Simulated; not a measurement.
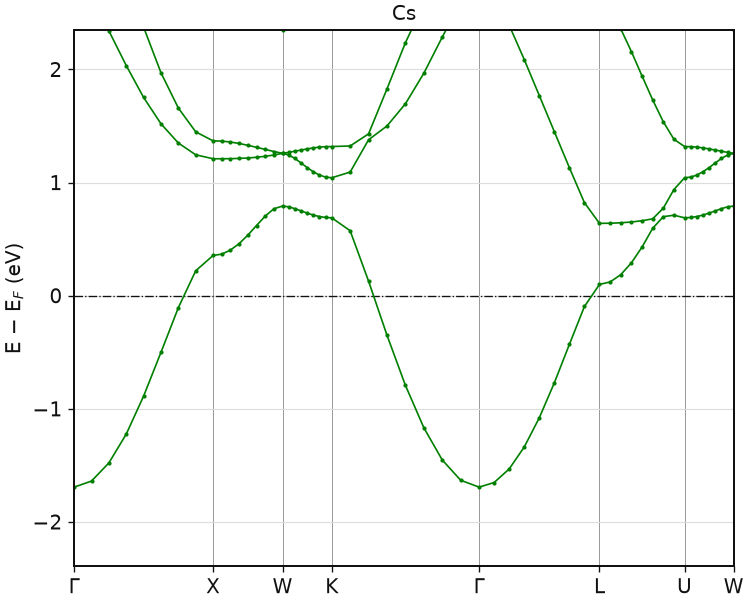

Band structure. Energies are counted from the Fermi level. The path runs straight from each named point to the next.

**What lattice type does the k path imply?**

A face-centred cubic lattice: the path Γ–X–W–K–Γ–L–U–W runs through the special points of its Brillouin zone.

The material is fcc Cs, space group Fm-3m, 1 atom in the primitive cell; cubic a = 7.897 Å.

r2SCAN, all-electron LAPW, no spin polarisation, no spin-orbit coupling, 6×6×6 k mesh, Fermi-Dirac smearing of 0.05 eV.

**Metal, semiconductor or insulator?**

A metal: 1 band crosses the Fermi level along this path.

Spin-orbit coupling is left out, which matters for Cs. This isn't the form of Cs at room conditions, which is bcc. Bands are joined in order of energy, so crossings between the computed points show as kinks or gaps.

The r2SCAN band structure behind this took 3.4 s on one thread of Arm Neoverse V1, with a peak memory of 0.24 GiB. The host was shared, and the program was a development build.
